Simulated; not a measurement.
# LiF: band edges and thermopower

LiF (space group P6₃mc, No. 186); a = 3.031 Å and c = 4.655 Å. The bands were computed in the unnamed code with LDA on 21 × 21 × 12 k-points. The Boltzmann equation is solved for rigid bands with a constant relaxation time τ.

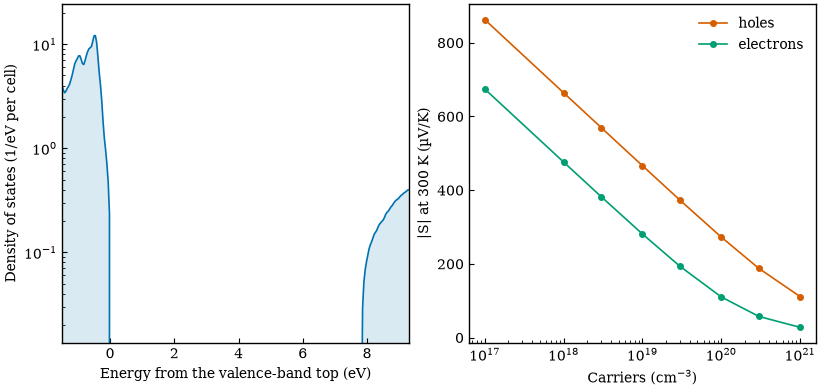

The computed gap is 7.84 eV; gaps from LDA are as a rule too small. Within 0.3 eV of the edges of the gap the cell has 0.41 states below and 0.024 above, both spins counted. Where an edge holds more states, the same number of carriers leaves the Fermi level further out of the band, so |S| is larger for holes: 273 against 110 µV/K for electrons at 10²⁰ cm⁻³. A crystal with so wide a gap can hardly be doped like this; the curves show what its bands alone would give. This is not the usual form of LiF, which has the space group Fm3̄m.

Measured cost of this study's runs, whether or not they are used above (unnamed code, LDA, LiF, 4 atoms, cutoff 420 eV), all on 2 threads of Arm Neoverse V2, shared host:

| run | k-mesh | dense mesh | runs | wall time |
| --- | --- | --- | --- | --- |
| SCF | 6×6×4 | – | 1 | 0.61 s |
| cell relaxation | 9×9×6 | – | 2 | 8.4 to 13 s each |
| SCF, dense-mesh levels and bands, from a saved state | 9×9×6 | 21×21×12 | 1 | 9.2 s |
| SCF and states at listed k-points, from a saved state | 9×9×6 | – | 1 | 3.7 s |
